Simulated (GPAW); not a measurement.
Consider CaGeO3 (Pm-3m).

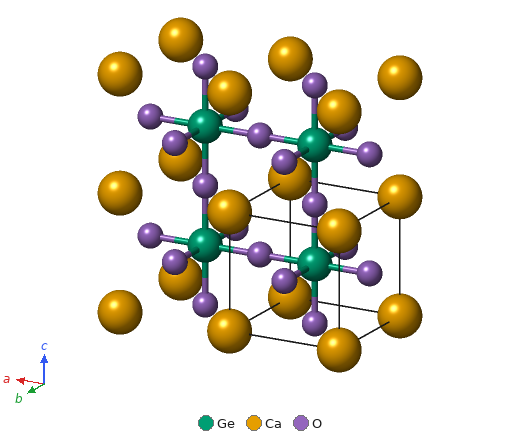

The structure (germanium teal, calcium orange, oxygen purple). 2×1×2 cells are drawn. Some periodic images of atoms are drawn too.

```xyz
5
Lattice="3.7832 0.0000 0.0000 0.0000 3.7832 0.0000 0.0000 0.0000 3.7832" Properties=species:S:1:pos:R:3 pbc="T T T"
Ge    1.8916    1.8916    1.8916
Ca    0.0000    0.0000    0.0000
O     0.0000    1.8916    1.8916
O     1.8916    0.0000    1.8916
O     1.8916    1.8916    0.0000
```

Absorber: atom 3, with 2 Ge at 1.89 Å (linear, site symmetry 4/mmm). Method: GPAW, LDA, excited-electron core hole (neutral cell), 20-atom cell with 6.6 Å between holes, 4×4×4 k points, dipole transitions, Gaussian full width 0.9 eV up to 4 eV, rising linearly to 3.5 eV at 25 eV.

**Question.** What does the O K edge look like?

Main maxima up to 24 eV above the zero (height): 3.3 eV (2.15), 6.6 eV (2.74), 8.9 eV (1.67), 15.6 eV (0.51) and 21.2 eV (0.95). A K edge sees empty p states on the absorber. The total-energy difference is 534.52 eV. One term is added: -8.83 eV, since the hole is spin-paired here and a spin-polarised one costs that much less in the free atom (computed apart). The photon energy is then 525.69 eV. The functional leaves an error in such absolute values: in the free atom LDA prices this hole 4.1 eV below PBE (computed apart), and PBE is itself good to a few eV.

The O K spectrum (energy from the lowest empty level; intensity scaled to a mean of 1 over the first 20 eV):

```csv
E (eV),intensity
-2.0,0.00
-0.5,0.02
1.0,0.70
2.5,1.46
4.0,1.48
5.5,0.79
7.0,2.47
8.5,1.62
10.0,1.54
11.5,0.57
13.0,0.26
14.5,0.46
16.0,0.50
17.5,0.45
19.0,0.65
20.5,0.91
22.0,0.91
23.5,0.76
25.0,0.66
26.5,0.56
28.0,0.52
```

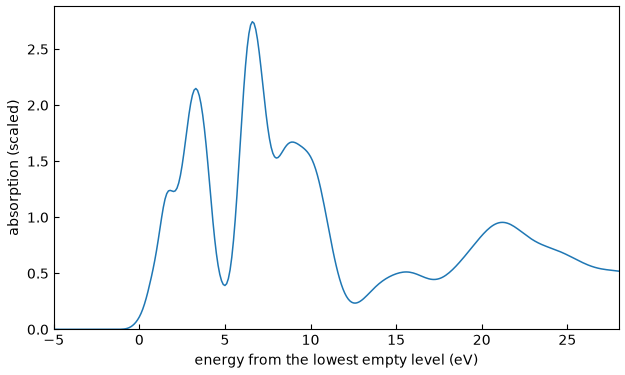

The O K edge.

The unit cell's mesh shows no gap over 0.35 eV. That is right for a metallic compound; for a small-gap or correlated insulator it would be the fault of the functional or of the assumed magnetic order, and the hole would be screened too well. The mesh is coarse (0.29 Å⁻¹ between points), so small maxima may be mesh ripples. The structure is a computed Materials Project entry and may be a hypothetical form.

Run times and hardware (GPAW, LDA, CaGeO3, cutoff 500 eV), all on 4 MPI ranks of Arm Neoverse V2, shared host:

| run | atoms | k-mesh | spectrum's k-mesh | empty bands | core hole | wall time |
| --- | --- | --- | --- | --- | --- | --- |
| SCF | 5 | 7×7×7 | – | – | – | 6.6 s |
| core-level spectrum | 20 | 4×4×4 | 4×4×4 | 132 | XCH | 3.8 min |

[Banner, clock and machine lines of the logs are left out without a mark of their own.]

[Logs are printed without paths, hosts, clocks, repeated set-up lines and the standing remarks that a program may print on its own settings, such as how far it seeks lower states.]

[Hosts, paths, dates, database ids (printed as entryN), source tags and the programs' standing remarks are cut or masked in the printed files.]

[Lists of maxima count a maximum above −3 eV only where it reaches 4 % of the highest in the window and stands out from its surroundings by 2 % of it (1.5 % where it reaches 55 %); shoulders and weaker maxima are passed over, and of the rest the first, up to two pre-edge ones and the few strongest are named.]
